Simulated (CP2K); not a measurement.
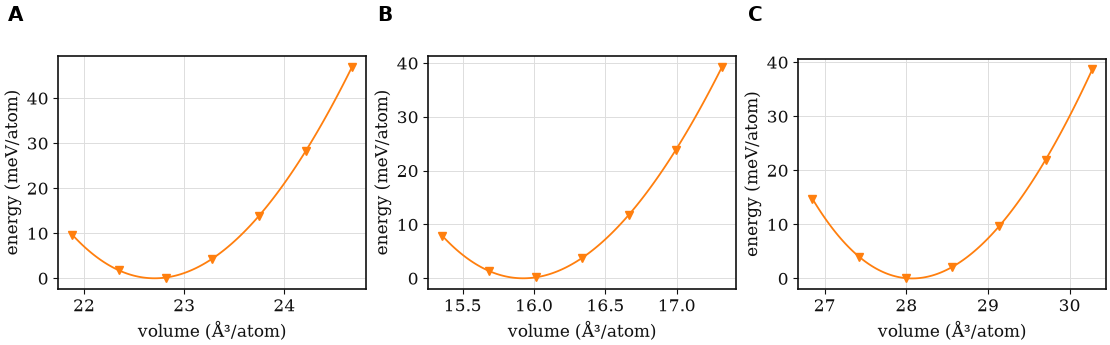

Each panel shows the energy against volume for one of these solids: NbTe₂, P-3m1 (No. 164); TiAl, P4/mmm (No. 123); Zr, P6_3/mmc (No. 194).

How it was computed, with CP2K 2026.2: DFT in Gaussian orbitals with a plane-wave density, no spin polarisation; energies at scaled volumes of the given cell, shape and fractions fixed, counted from the fit's minimum, third-order Birch-Murnaghan fit. Level: PBEsol.

Question: Which panel belongs to which solid?

Answer: A is Zr (energy from 0.17 meV/atom to 47.03 meV/atom, V0 22.7 Å³/atom, B0 99 GPa); B is TiAl (energy from 0.19 meV/atom to 39.36 meV/atom, V0 15.92 Å³/atom, B0 118 GPa); C is NbTe₂ (energy from 0.06 meV/atom to 38.67 meV/atom, V0 28.07 Å³/atom, B0 81.9 GPa).

For NbTe₂, limits of the calculation: shape and atomic fractions are frozen while scaling, which makes layered, chain and framework solids too stiff.

For TiAl, limits of the calculation: shape and atomic fractions are frozen while scaling, which makes layered, chain and framework solids too stiff.

For Zr, limits of the calculation: shape and atomic fractions are frozen while scaling, which makes layered, chain and framework solids too stiff.

Time and hardware: 3 timed runs behind this (PBEsol equation of state; inputs of 2 to 3 atoms) needed 4.3 to 11 min of wall time each, on one thread of various Arm Neoverse processors. The hosts were shared with other jobs.
